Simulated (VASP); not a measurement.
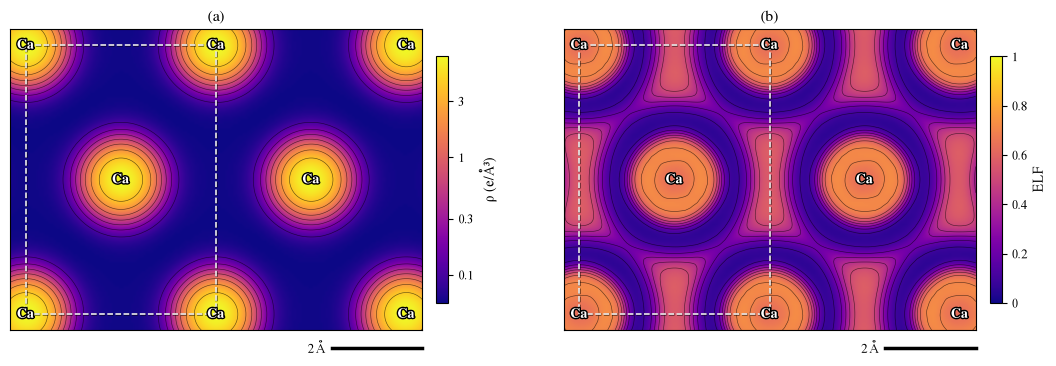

*Ca. (a) valence charge density (pseudo); (b) ELF on the (011̄) plane of the conventional cell.*

Space group Im-3m.

All numbers below come from VASP Kohn-Sham DFT of a periodic cell, LDA, VASP PAW LDA potentials, recommended (VASP).

Core electrons are frozen (PAW), and the valence fields are smoothed inside the atomic spheres.

### What do the fields say about this system?

The section cuts through Ca sites. Ca–Ca (3.65 Å): the density is about 0.06 e/Å³ at the midpoint; the ELF is about 0.20 at the midpoint: no localised pair shows between them. Between the atoms the lowest density in this plane is 0.06 e/Å³. The features right at Ca lie inside the PAW spheres, where the map follows smoothed inner orbitals and isn't to be read closely.

Time and hardware: the LDA single point behind this took 22 s on one MPI rank of AMD EPYC 9R45 (Zen 5). The command was `mpirun -np 1 vasp_std > vasp.out`. The host was shared with other jobs.
